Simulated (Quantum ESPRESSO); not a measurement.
# Bands of MoS₂ along high-symmetry lines by LDA+U and LDA

MoS₂ in the trigonal space group R3m, with a = 3.160 Å and c = 18.450 Å. The same cell and path were run with LDA+U and LDA in Quantum ESPRESSO. Each set has its zero at its own valence-band top.

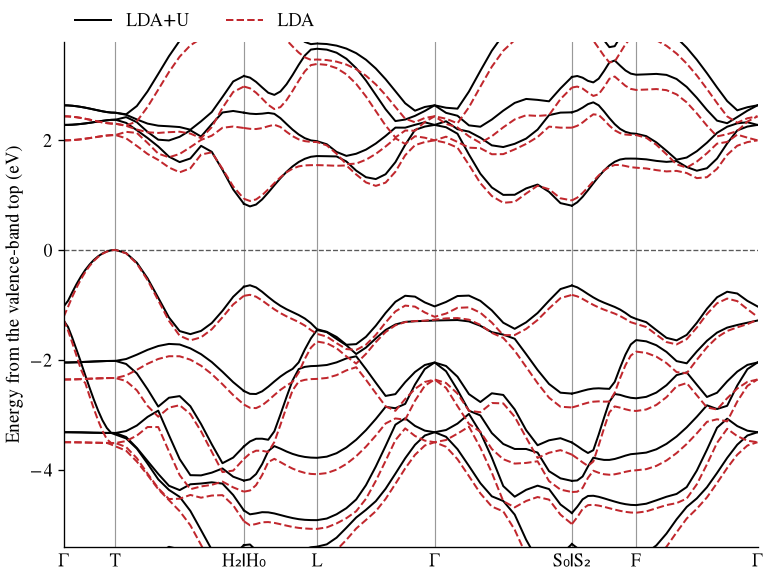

| functional | gap on the path (eV) | smallest vertical gap (eV) | valence top | conduction bottom |
| --- | --- | --- | --- | --- |
| LDA+U | 0.79 | 1.44 | T | between H₀ and L (about 8 % of the way from H₀) |
| LDA | 0.86 | 1.71 | T | between S₀ and Γ (about 50 % of the way from S₀) |

LDA gives the widest gap on this path, 0.86 eV, and LDA+U the narrowest, 0.79 eV: 0.07 eV apart. The place of a band edge changes with the functional, as the table shows. The run leaves out spin–orbit coupling, which splits some of these bands by up to a few tenths of an eV.

Values given without a source come from calculations.

Wall times in the study that this comes from, which may hold more runs than are used here (Quantum ESPRESSO's pw.x, MoS2, 3 atoms, cutoff 544.2 eV), all on 4 MPI ranks of Arm Neoverse V2, shared host:

| run | level | k-mesh | wall time |
| --- | --- | --- | --- |
| SCF | LDA | 10×10×10 | 43 s |
| bands at fixed density | LDA | – | 38 s |
| SCF | LDA+U | 10×10×10 | 59 s |
| bands at fixed density | LDA+U | – | 38 s |

Each time is that of one step. Some steps read the files of earlier runs, which need not all be listed here.

[This study's Quantum ESPRESSO runs used version 7.5.]
